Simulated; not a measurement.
# Li₂RhO₃: crystal structure

Li₂RhO₃ in the monoclinic space group C2/m, with a = 5.148 Å, b = 8.507 Å, c = 5.101 Å and β = 110.0°. The picture shows the structure after relaxing cell and atoms with PBEsol.

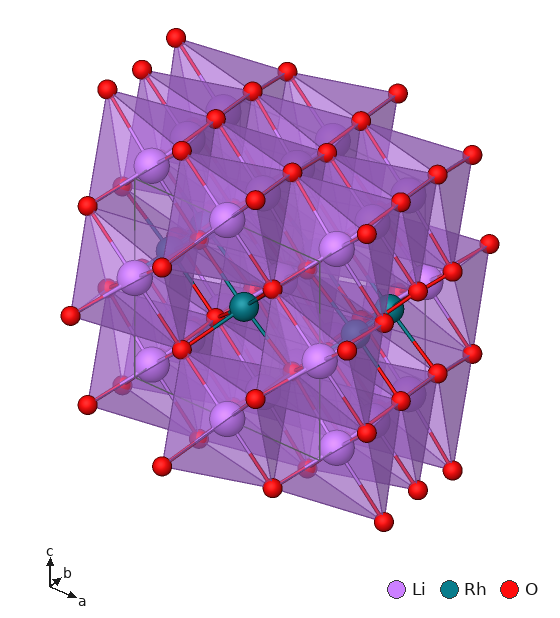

The Li atoms sit inside the shaded polyhedra. Thin lines mark the conventional cell. Atoms beyond the cell are drawn where they complete the neighbours of those inside.

Around each Li lie six O, at the corners of an octahedron, 2.01–2.20 Å away. Each Rh has six O neighbours, 1.98–2.01 Å away, at the corners of an octahedron. The LiO₆ octahedra share edges and corners with one another. The RhO₆ octahedra share edges with one another. Each O is bound to four Li and two Rh. The bonds link all atoms into one three-dimensional net.

With 4 formula units in a cell of 209.9 Å³ the density is 5.21 g/cm³.

Run time: 62 s on 8 threads of Arm Neoverse V1, shared host (cell relaxation, PBEsol, Li2RhO3, 12 atoms, k-mesh 8×8×6, cutoff 420 eV).
